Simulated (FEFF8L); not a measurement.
# Sr₂CrFeAsO₃: extended fine structure at the As K edge

Sr₂CrFeAsO₃ (space group P4/nmm, No. 129); a = 3.896 Å and c = 15.717 Å. The EXAFS of the As atoms was computed with FEFF from the structure: scattering paths within 5 Å, amplitude factor 1. Left: the oscillations, weighted by k². Right: the size of their Fourier transform over k from 3 to 14.5 1/Å. Ticks at the foot mark the neighbours' distances.

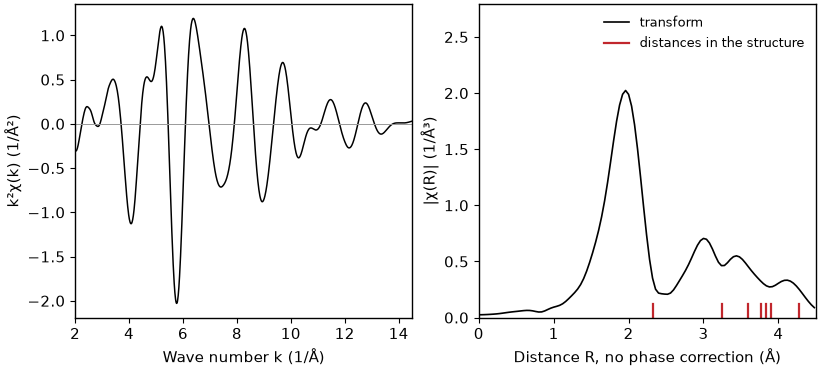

The transform's highest peak stands at 1.96 Å, 0.37 Å short of the nearest shell (four Fe at 2.33 Å): without a phase correction peaks appear at too small a distance. Farther out follow four Sr at 3.25 Å, one Cr at 3.59 Å and four As at 3.76 Å. Thermal motion is put in for 300 K by a Debye model, whose Debye temperature of 300 K is assumed. As all pairs share one Debye temperature, stiff bonds come out too soft and soft ones too stiff. The cell comes from a calculation, not from diffraction.

The run (FEFF8L, EXAFS paths, Sr2CrFeAsO3, core hole full) took 15 s on 1 thread of Intel Xeon 6975P-C (Granite Rapids), shared host.
